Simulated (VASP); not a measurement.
# Band structure of InSe

InSe in the trigonal space group R3m; a = 4.000 Å and c = 24.950 Å. The plot shows bands calculated in VASP with the LDA functional and spin–orbit coupling (a plane-wave cutoff of 350 eV and 6 × 6 × 6 k-points). Dots are the computed points. Zero is the top of the valence band.

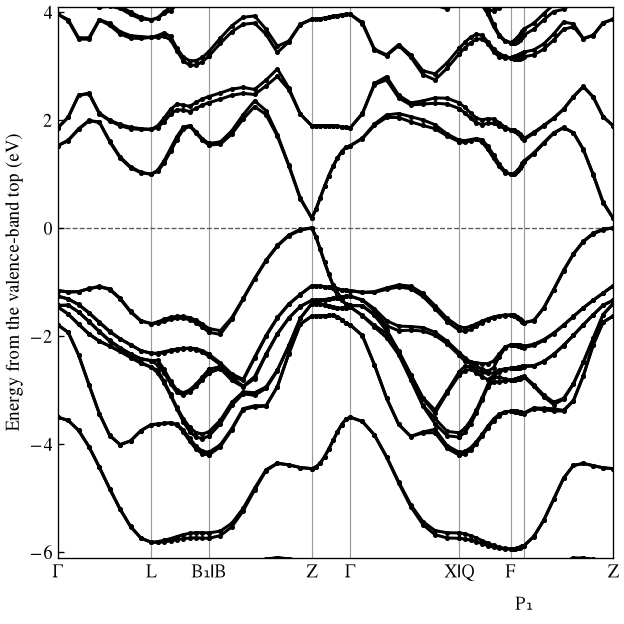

Both band edges lie at Z on this path. The smallest gap on the path, 0.18 eV, is a vertical one to within 0.01 eV. Gaps from LDA tend to fall short of measured ones, often by a third or more.

Measured cost: 6.6 min on 8 MPI ranks of AMD EPYC 7R43 (Zen 3), shared host (VASP, SCF and bands, LDA, spin-orbit, InSe, 4 atoms, k-mesh 6×6×6, cutoff 350 eV).
